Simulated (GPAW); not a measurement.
# The Pd L₃ edge of LiPd

LiPd in the hexagonal space group P6̄m2; a = 2.767 Å and c = 4.131 Å. Nearest to the absorbing atom are six Li at 2.61 Å and six Pd at 2.77 Å. The Pd L₃ edge was computed with LDA in GPAW, from dipole transitions into the empty bands. One of the 16 atoms of the repeated cell carries a core hole, and the excited electron sits in the lowest empty state. The lines are broadened by a Gaussian of 2.25 eV full width that widens to 3.5 eV at 25 eV.

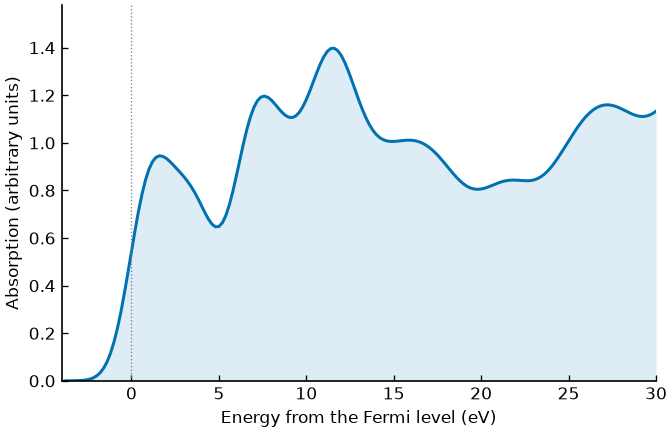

**At what energy does the curve first reach half of its greatest height?** At about 0.4 eV.

**At what energy does the absorption peak in the range shown?** 11.5 eV above the Fermi level.

**Which states does this edge probe?** From a 2p level the dipole rule allows empty d and s states of the Pd atom; the d states dominate as a rule.

Only the L₃ part is shown: the L₂ edge isn't added. The cell is small for a core hole: its images are 6.3 Å away.

Measured cost of the runs behind these results (GPAW, LDA, LiPd, cutoff 500 eV), all on 4 MPI ranks of Arm Neoverse V2, shared host:

| run | atoms | k-mesh | spectrum's k-mesh | empty bands | core hole | wall time |
| --- | --- | --- | --- | --- | --- | --- |
| SCF | 2 | 10×10×6 | – | – | – | 6.3 s |
| core-level spectrum | 16 | 5×5×5 | 6×6×6 | 173 | XCH | 15 min |
